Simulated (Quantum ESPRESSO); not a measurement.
# Structure of Ag₂O

Ag₂O in the cubic space group Pn3̄m, with a = 4.706 Å. This is the relaxed structure, by PBEsol in Quantum ESPRESSO.

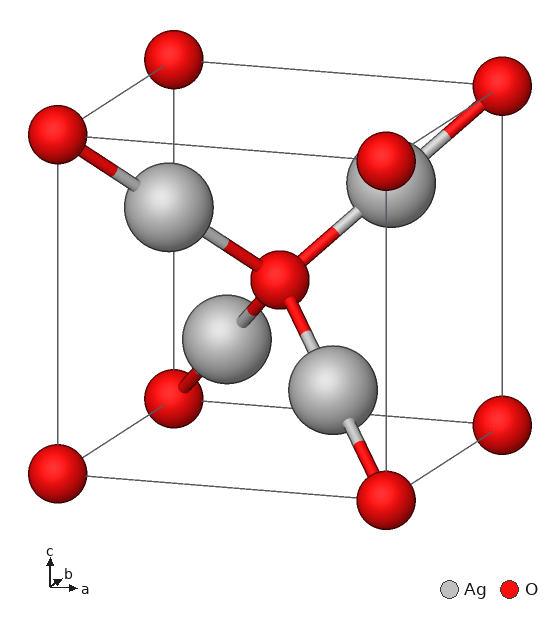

The frame is the conventional cell.

**How many O atoms surround each Ag, and how are they arranged?** Two O, in a straight line, 2.04 Å away.

**And seen from O: to which atoms is it bound?** To four Ag.

**Which formula do these two numbers give?** Each Ag has 2 bonds to O and each O has 4 to Ag, so there are 2/4 O for each Ag: Ag₂O.

Run time: 5.2 min on 8 MPI ranks of Intel Xeon at 2.50GHz (Skylake/Cascade Lake), shared host (Quantum ESPRESSO's pw.x, cell relaxation, PBEsol, Ag2O, 6 atoms, k-mesh 6×6×6, cutoff 1142.9 eV).

[This study's Quantum ESPRESSO runs used version 7.5.]
